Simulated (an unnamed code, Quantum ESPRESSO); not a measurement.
# KMgH3 (Pm-3m): potentials for phonons, part 2 of 4

Wanted: the same phonon run on KMgH3 (Pm-3m) at several levels.

Quantum ESPRESSO 7.5; DFT LDA, scalar-relativistic, plane waves, GBRV ultrasoft pseudopotentials.

So far. Step 2 (A first look): A gap of 2.1 eV opens on this mesh, so the crystal is taken as an insulator; the start stands at -3.1 GPa. Step 4 (Ground state): The cell stands at -0.12 GPa, close enough for phonons.

## 5. Linear response at Γ

At q = 0 one unit cell holds all displacements; symmetry groups them into irreducible representations that are solved one by one. The response to a field gives ε∞ and the Born charges, which polar modes need.

The input, ph.in:

```
phonons
&INPUTPH
  prefix = 'x'
  outdir = './tmp'
  fildyn = 'g.dyn'
  tr2_ph = 1.0d-18
  epsil  = .true.
/
0.000000000 0.000000000 0.000000000
```

Started as:

```sh
$ OMP_NUM_THREADS=1 mpirun -n 4 ph.x -nk 4 -in ph.in > ph.out
```

What it wrote:

```text
[banners, grids, parts of the stress and lines that vanish by symmetry left out]
[banner, memory and clock lines left out]
Program PHONON v.7.5

     ./tmp/x.save/

     IMPORTANT: XC functional enforced from input :
     Exchange-correlation= PZ
                           (   1   1   0   0   0   0   0)
     Any further DFT definition will be discarded
     Please, verify this is what you really want

     G-vector sticks info

     Reading collected, re-writing distributed wavefunctions in ./tmp/

     Number and degeneracy of irreps per q-point
       N         xq(1)         xq(2)         xq(3)   N irreps
       1   0.000000000   0.000000000   0.000000000       5
        3   3   3   3   3

     Calculation of q =    0.0000000   0.0000000   0.0000000

     phonons

     bravais-lattice index     =            1
     lattice parameter (alat)  =       7.3884  a.u.
     unit-cell volume          =     403.3146 (a.u.)^3
     number of atoms/cell      =            5
     number of atomic types    =            3
     kinetic-energy cut-off    =      45.0000  Ry
     charge density cut-off    =     270.0000  Ry
     convergence threshold     =      1.0E-18
     beta                      =       0.7000
     number of iterations used =            4
     Exchange-correlation= PZ
                           (   1   1   0   0   0   0   0)

     celldm(1)=    7.38836  celldm(2)=    0.00000  celldm(3)=    0.00000
     celldm(4)=    0.00000  celldm(5)=    0.00000  celldm(6)=    0.00000

     crystal axes: (cart. coord. in units of alat)
               a(1) = (  1.0000  0.0000  0.0000 )
               a(2) = (  0.0000  1.0000  0.0000 )
               a(3) = (  0.0000  0.0000  1.0000 )

     reciprocal axes: (cart. coord. in units 2 pi/alat)
               b(1) = (  1.0000  0.0000  0.0000 )
               b(2) = (  0.0000  1.0000  0.0000 )
               b(3) = (  0.0000  0.0000  1.0000 )

     Atoms inside the unit cell:

     Cartesian axes

     site n.  atom      mass           positions (alat units)
        1  K      39.0983   tau(    1) = (    0.00000    0.00000    0.00000  )
        2  Mg     24.3050   tau(    2) = (    0.50000    0.50000    0.50000  )
        3  H       1.0080   tau(    3) = (    0.00000    0.50000    0.50000  )
        4  H       1.0080   tau(    4) = (    0.50000    0.00000    0.50000  )
        5  H       1.0080   tau(    5) = (    0.50000    0.50000    0.00000  )

     Computing dynamical matrix for
                    q = (   0.0000000   0.0000000   0.0000000 )

     49 Sym.Ops. (with q -> -q+G )

     G cutoff =  373.3361  (  30215 G-vectors)     FFT grid: ( 40, 40, 40)
     G cutoff =  248.8907  (  16375 G-vectors)  smooth grid: ( 32, 32, 32)
     number of k points=    20
                       cart. coord. in units 2pi/alat
        k(    1) = (   0.0000000   0.0000000   0.0000000), wk =   0.0092593
        k(    2) = (   0.0000000   0.0000000   0.1666667), wk =   0.0555556
        k(    3) = (   0.0000000   0.0000000   0.3333333), wk =   0.0555556
        [... further k-points left out ...]

     PseudoPot. # 1 for K  read from file:
     ./pseudo/K.upf
     Pseudo is Ultrasoft + core correction, Zval =  9.0
     Using radial grid of  841 points,  6 beta functions with:
                l(1) =   0
                l(2) =   0
                l(3) =   1
                l(4) =   1
                l(5) =   2
                l(6) =   2
     Q(r) pseudized with  6 coefficients,  rinner =    1.500   1.500   1.500
                                                       1.500   1.500

     PseudoPot. # 2 for Mg read from file:
     ./pseudo/Mg.upf
     Pseudo is Ultrasoft, Zval = 10.0
     Using radial grid of  821 points,  7 beta functions with:
                l(1) =   0
                l(2) =   0
                l(3) =   0
                l(4) =   1
                l(5) =   1
                l(6) =   2
                l(7) =   2
     Q(r) pseudized with  8 coefficients,  rinner =    1.200   1.200   1.200
                                                       1.200   1.200

     PseudoPot. # 3 for H  read from file:
     ./pseudo/H.upf
     Pseudo is Ultrasoft, Zval =  1.0
     Using radial grid of  615 points,  2 beta functions with:
                l(1) =   0
                l(2) =   0
     Q(r) pseudized with  8 coefficients,  rinner =    0.700

     Mode symmetry, O_h (m-3m)  point group:

     Electric field:
     Dielectric constant
     Born effective charges as d Force / d E

     Atomic displacements:
     There are    5 irreducible representations

     Representation     1      3 modes -  To be done

     Representation     2      3 modes -  To be done

     Representation     3      3 modes -  To be done

     Representation     4      3 modes -  To be done

     Representation     5      3 modes -  To be done

     Alpha used in Ewald sum =   2.6000

     Electric Fields Calculation

      thresh= 1.000E-02 alpha_mix =  0.700 |ddv_scf|^2 =  1.992E-08

      thresh= 1.411E-05 alpha_mix =  0.700 |ddv_scf|^2 =  3.655E-09

      thresh= 6.045E-06 alpha_mix =  0.700 |ddv_scf|^2 =  1.273E-10

      thresh= 1.128E-06 alpha_mix =  0.700 |ddv_scf|^2 =  3.069E-12

      thresh= 1.752E-07 alpha_mix =  0.700 |ddv_scf|^2 =  1.091E-13

      thresh= 3.303E-08 alpha_mix =  0.700 |ddv_scf|^2 =  1.014E-15

      thresh= 3.184E-09 alpha_mix =  0.700 |ddv_scf|^2 =  5.561E-17

      thresh= 7.457E-10 alpha_mix =  0.700 |ddv_scf|^2 =  3.157E-19

     End of electric fields calculation

          Dielectric constant in cartesian axis

          (       3.808243063       0.000000000       0.000000000 )
          (       0.000000000       3.808243063       0.000000000 )
          (       0.000000000       0.000000000       3.808243063 )

          Effective charges (d Force / dE) in cartesian axis without acoustic sum rule applied (asr)

           atom    1  K     Mean Z*:        0.94081
      Ex  (        0.94081        0.00000        0.00000 )
      Ey  (        0.00000        0.94081        0.00000 )
      Ez  (        0.00000        0.00000        0.94081 )
           atom    2  Mg    Mean Z*:        1.83435
      Ex  (        1.83435        0.00000        0.00000 )
      Ey  (        0.00000        1.83435        0.00000 )
      Ez  (        0.00000        0.00000        1.83435 )
           atom    3  H     Mean Z*:       -0.92721
      Ex  (       -1.17913        0.00000        0.00000 )
      Ey  (        0.00000       -0.80125        0.00000 )
      Ez  (        0.00000        0.00000       -0.80125 )
           atom    4  H     Mean Z*:       -0.92721
      Ex  (       -0.80125        0.00000        0.00000 )
      Ey  (        0.00000       -1.17913        0.00000 )
      Ez  (        0.00000        0.00000       -0.80125 )
           atom    5  H     Mean Z*:       -0.92721
      Ex  (       -0.80125        0.00000        0.00000 )
      Ey  (        0.00000       -0.80125        0.00000 )
      Ez  (        0.00000        0.00000       -1.17913 )

          Effective charges Sum: Mean:       -0.00647
             -0.00647        0.00000        0.00000
              0.00000       -0.00647        0.00000
              0.00000        0.00000       -0.00647

          Effective charges (d Force / dE) in cartesian axis with asr applied:
           atom    1  K     Mean Z*:        0.94210
      E*x (        0.94210        0.00000        0.00000 )
      E*y (        0.00000        0.94210        0.00000 )
      E*z (        0.00000        0.00000        0.94210 )
           atom    2  Mg    Mean Z*:        1.83565
      E*x (        1.83565        0.00000        0.00000 )
      E*y (        0.00000        1.83565        0.00000 )
      E*z (        0.00000        0.00000        1.83565 )
           atom    3  H     Mean Z*:       -0.92592
      E*x (       -1.17783        0.00000        0.00000 )
      E*y (        0.00000       -0.79996        0.00000 )
      E*z (        0.00000        0.00000       -0.79996 )
           atom    4  H     Mean Z*:       -0.92592
      E*x (       -0.79996        0.00000        0.00000 )
      E*y (        0.00000       -1.17783        0.00000 )
      E*z (        0.00000        0.00000       -0.79996 )
           atom    5  H     Mean Z*:       -0.92592
      E*x (       -0.79996        0.00000        0.00000 )
      E*y (        0.00000       -0.79996        0.00000 )
      E*z (        0.00000        0.00000       -1.17783 )

     Representation #   1 modes #   1   2   3

     Self-consistent Calculation

      thresh= 1.000E-02 alpha_mix =  0.700 |ddv_scf|^2 =  1.099E-08

      thresh= 1.049E-05 alpha_mix =  0.700 |ddv_scf|^2 =  9.149E-10

      thresh= 3.025E-06 alpha_mix =  0.700 |ddv_scf|^2 =  1.819E-11

      thresh= 4.266E-07 alpha_mix =  0.700 |ddv_scf|^2 =  3.339E-13

      thresh= 5.778E-08 alpha_mix =  0.700 |ddv_scf|^2 =  7.341E-15

      thresh= 8.568E-09 alpha_mix =  0.700 |ddv_scf|^2 =  2.498E-17

[...]
End of self-consistent calculation

     Convergence has been achieved

     Representation #   2 modes #   4   5   6

     Self-consistent Calculation

[...]
End of self-consistent calculation

     Convergence has been achieved

     Representation #   3 modes #   7   8   9

     Self-consistent Calculation

[...]
End of self-consistent calculation

     Convergence has been achieved

     Representation #   4 modes #  10  11  12

     Self-consistent Calculation

[...]
thresh= 2.836E-10 alpha_mix =  0.700 |ddv_scf|^2 =  4.807E-19

     End of self-consistent calculation

     Convergence has been achieved

     Representation #   5 modes #  13  14  15

     Self-consistent Calculation

      thresh= 1.000E-02 alpha_mix =  0.700 |ddv_scf|^2 =  2.065E-09

      thresh= 4.544E-06 alpha_mix =  0.700 |ddv_scf|^2 =  4.966E-11

      thresh= 7.047E-07 alpha_mix =  0.700 |ddv_scf|^2 =  8.603E-14

      thresh= 2.933E-08 alpha_mix =  0.700 |ddv_scf|^2 =  1.972E-16

      thresh= 1.404E-09 alpha_mix =  0.700 |ddv_scf|^2 =  5.143E-18

      thresh= 2.268E-10 alpha_mix =  0.700 |ddv_scf|^2 =  2.237E-20

     End of self-consistent calculation

     Convergence has been achieved

     Number of q in the star =    1
     List of q in the star:
          1   0.000000000   0.000000000   0.000000000

          Dielectric constant in cartesian axis

          (       3.808243063       0.000000000       0.000000000 )
          (       0.000000000       3.808243063       0.000000000 )
          (       0.000000000       0.000000000       3.808243063 )

          Effective charges (d Force / dE) in cartesian axis without acoustic sum rule applied (asr)

           atom    1  K     Mean Z*:        0.94081
      Ex  (        0.94081        0.00000        0.00000 )
      Ey  (        0.00000        0.94081        0.00000 )
      Ez  (        0.00000        0.00000        0.94081 )
           atom    2  Mg    Mean Z*:        1.83435
      Ex  (        1.83435        0.00000        0.00000 )
      Ey  (        0.00000        1.83435        0.00000 )
      Ez  (        0.00000        0.00000        1.83435 )
           atom    3  H     Mean Z*:       -0.92721
      Ex  (       -1.17913        0.00000        0.00000 )
      Ey  (        0.00000       -0.80125        0.00000 )
      Ez  (        0.00000        0.00000       -0.80125 )
           atom    4  H     Mean Z*:       -0.92721
      Ex  (       -0.80125        0.00000        0.00000 )
      Ey  (        0.00000       -1.17913        0.00000 )
      Ez  (        0.00000        0.00000       -0.80125 )
           atom    5  H     Mean Z*:       -0.92721
      Ex  (       -0.80125        0.00000        0.00000 )
      Ey  (        0.00000       -0.80125        0.00000 )
      Ez  (        0.00000        0.00000       -1.17913 )

          Effective charges Sum: Mean:       -0.00647
             -0.00647        0.00000        0.00000
              0.00000       -0.00647        0.00000
              0.00000        0.00000       -0.00647

          Effective charges (d Force / dE) in cartesian axis with asr applied:
           atom    1  K     Mean Z*:        0.94210
      E*x (        0.94210        0.00000        0.00000 )
      E*y (        0.00000        0.94210        0.00000 )
      E*z (        0.00000        0.00000        0.94210 )
           atom    2  Mg    Mean Z*:        1.83565
      E*x (        1.83565        0.00000        0.00000 )
      E*y (        0.00000        1.83565        0.00000 )
      E*z (        0.00000        0.00000        1.83565 )
           atom    3  H     Mean Z*:       -0.92592
      E*x (       -1.17783        0.00000        0.00000 )
      E*y (        0.00000       -0.79996        0.00000 )
      E*z (        0.00000        0.00000       -0.79996 )
           atom    4  H     Mean Z*:       -0.92592
      E*x (       -0.79996        0.00000        0.00000 )
      E*y (        0.00000       -1.17783        0.00000 )
      E*z (        0.00000        0.00000       -0.79996 )
           atom    5  H     Mean Z*:       -0.92592
      E*x (       -0.79996        0.00000        0.00000 )
      E*y (        0.00000       -0.79996        0.00000 )
      E*z (        0.00000        0.00000       -1.17783 )

     Diagonalizing the dynamical matrix

     q = (    0.000000000   0.000000000   0.000000000 )

 **************************************************************************
     freq (    1) =      -0.387257 [THz] =     -12.917501 [cm-1]
     freq (    2) =      -0.387257 [THz] =     -12.917501 [cm-1]
     freq (    3) =      -0.387257 [THz] =     -12.917501 [cm-1]
     freq (    4) =       5.899898 [THz] =     196.799408 [cm-1]
     freq (    5) =       5.899898 [THz] =     196.799408 [cm-1]
     freq (    6) =       5.899898 [THz] =     196.799408 [cm-1]
     freq (    7) =      17.927426 [THz] =     597.994565 [cm-1]
     freq (    8) =      17.927426 [THz] =     597.994565 [cm-1]
     freq (    9) =      17.927426 [THz] =     597.994565 [cm-1]
     freq (   10) =      19.172568 [THz] =     639.528018 [cm-1]
     freq (   11) =      19.172568 [THz] =     639.528018 [cm-1]
     freq (   12) =      19.172568 [THz] =     639.528018 [cm-1]
     freq (   13) =      38.270844 [THz] =    1276.577952 [cm-1]
     freq (   14) =      38.270844 [THz] =    1276.577952 [cm-1]
     freq (   15) =      38.270844 [THz] =    1276.577952 [cm-1]
 **************************************************************************

     Mode symmetry, O_h (m-3m)  point group:

     freq (   1-   3) =        -12.9  [cm-1]   --> T_1u G_15  G_4- I
     freq (   4-   6) =        196.8  [cm-1]   --> T_1u G_15  G_4- I
     freq (   7-   9) =        598.0  [cm-1]   --> T_1u G_15  G_4- I
     freq (  10-  12) =        639.5  [cm-1]   --> T_2u G_25  G_5-
     freq (  13-  15) =       1276.6  [cm-1]   --> T_1u G_15  G_4- I
```

Read from the output:

- miss of the charge sum rule: 0.006470 e
- largest acoustic frequency at the zone centre before the sum rule: -12.92 cm⁻¹
- highest optical zone-centre mode (no LO-TO term): 1277 cm⁻¹
- lowest optical zone-centre mode: 196.8 cm⁻¹
- mean high-frequency dielectric constant: 3.808
- largest Born charge in size (third of the trace): 1.834 e

Optical modes; normalised displacements of the dynamical-matrix file. Modes at Γ, with each element's share of the kinetic energy:

```
mode  frequency (cm⁻¹)  symmetry  K %  Mg %  H %
   1             196.8       T1u   41    57    3
   2             196.8       T1u   41    57    3
   3             196.8       T1u   41    57    3
   4             598.0       T1u    0     5   94
   5             598.0       T1u    0     5   94
   6             598.0       T1u    0     5   94
   7             639.5       T2u    0     0  100
   8             639.5       T2u    0     0  100
   9             639.5       T2u    0     0  100
  10            1276.6       T1u    0     1   99
  11            1276.6       T1u    0     1   99
  12            1276.6       T1u    0     1   99
```

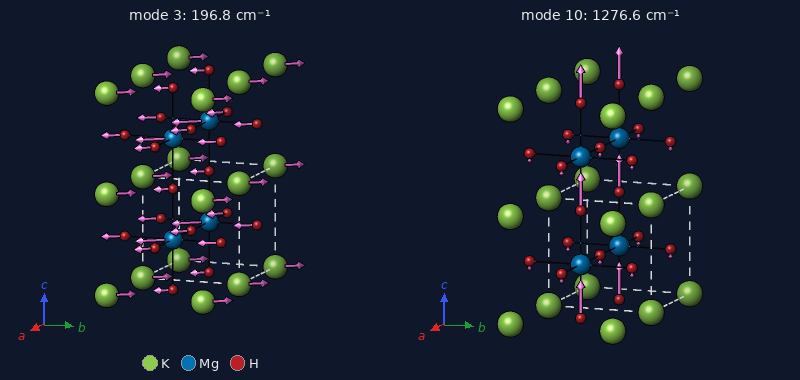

Displacement patterns of modes 3 and 10 at Γ; arrows are exaggerated. 2×1×2 cells are drawn. Some periodic images of atoms are drawn too.

Born charge (rows field, columns displacement), before the sum rule (e), principal values of the symmetric part by kind of site:

```
atom  atoms with these values    low  middle   high   mean
  K1                        1   0.94    0.94   0.94   0.94
 Mg2                        1   1.83    1.83   1.83   1.83
  H3                        3  -1.18   -0.80  -0.80  -0.93
```

In full for H3:

```
-1.18  0.00  0.00
 0.00 -0.80  0.00
 0.00  0.00 -0.80
```

High-frequency dielectric tensor:

```
3.81 0.00 0.00
0.00 3.81 0.00
0.00 0.00 3.81
```

The acoustic modes at Γ come out as far as 12.9 cm⁻¹ from zero, where they should vanish, a sizeable error of basis and grid; the Born charges miss their sum rule by 0.0065 e, which is good.

## 6. Zone-centre analysis

A rigid shift of the crystal must cost nothing, but grids and finite bases break this; the acoustic sum rule is imposed before the matrix is diagonalised again. With Born charges the intensities follow, and the static dielectric tensor.

The input, dynmat.in:

```
&INPUT
  fildyn = 'g.dyn'
  asr    = 'simple'
  lperm  = .true.
/
```

Started as:

```sh
$ dynmat.x -in dynmat.in > dynmat.out
```

What it wrote:

```text
[banner, memory and clock lines left out]
Program DYNMAT v.7.5

     Reading Dynamical Matrix from file g.dyn
     ...Force constants read
     ...epsilon and Z* read
     A direction for q was not specified:TO-LO splitting will be absent

     Polarizability (A^3 units)
     multiply by 0.516507 for Clausius-Mossotti correction
        13.355868    0.000000    0.000000
         0.000000   13.355868    0.000000
         0.000000    0.000000   13.355868

     IR activities are in (D/A)^2/amu units

# mode   [cm-1]    [THz]      IR
    1     -0.00   -0.0000    0.0000
    2      0.00    0.0000    0.0000
    3      0.00    0.0000    0.0000
    4    197.32    5.9155    0.1297
    5    197.32    5.9155    0.1297
    6    197.32    5.9155    0.1297
    7    598.02   17.9281   45.6012
    8    598.02   17.9281   45.6012
    9    598.02   17.9281   45.6012
   10    639.55   19.1731    0.0000
   11    639.55   19.1731    0.0000
   12    639.55   19.1731    0.0000
   13   1276.49   38.2682   19.0372
   14   1276.49   38.2682   19.0372
   15   1276.49   38.2682   19.0372

Electronic dielectric permittivity tensor (relative, adimensional)
         3.808243    0.000000    0.000000
         0.000000    3.808243    0.000000
         0.000000    0.000000    3.808243

 ... with zone-center polar mode contributions
         8.894480   -0.000000    0.000000
        -0.000000    8.894480   -0.000000
         0.000000   -0.000000    8.894480

[end of the log left out, with the tail of the file of modes that dynmat.x writes under the same name]
```

Numbers from this step:

- highest optical zone-centre mode (no LO-TO term): 1276 cm⁻¹
- lowest optical zone-centre mode: 197.3 cm⁻¹
- mean static dielectric constant: 8.895

Zone-centre frequencies as printed; negative means imaginary. Modes:

```
mode  frequency (cm⁻¹)
   1                 0
   2                 0
   3                 0
   4             197.3
   5             197.3
   6             197.3
   7               598
   8               598
   9               598
  10             639.5
  11             639.5
  12             639.5
  13              1276
  14              1276
  15              1276
```

Degenerate modes summed, no LO-TO term. Lines of the infrared spectrum (strongest = 100):

```
position (cm⁻¹)  lines merged  label  IR intensity, relative
            197             3    T1u                     0.3
            598             3    T1u                     100
            640             3    T2u                     0.0
           1276             3    T1u                      42
```

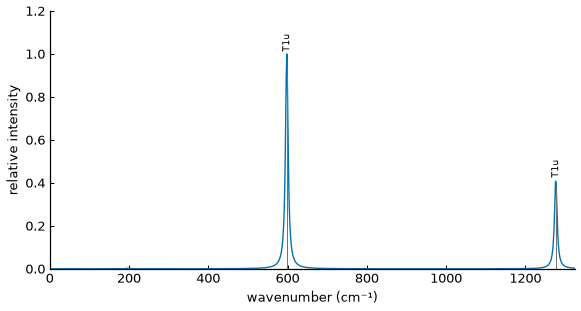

The infrared spectrum, broadened with Lorentzians of width 8 cm⁻¹; bars mark the lines.

Static dielectric tensor (ions relaxed, fixed cell):

```
8.89 0.00 0.00
0.00 8.89 0.00
0.00 0.00 8.89
```

The rule also moves an optical mode by 0.5 cm⁻¹.

[end of part 2 of 4]

[Host names and launcher messages were left out of these logs when they were recorded.]

[Logs are printed without paths, hosts, clocks, repeated set-up lines and the standing remarks that a program may print on its own settings, such as how far it seeks lower states.]

[Hosts, paths, dates, database ids (printed as entryN), source tags and the programs' standing remarks are cut or masked in the printed files.]
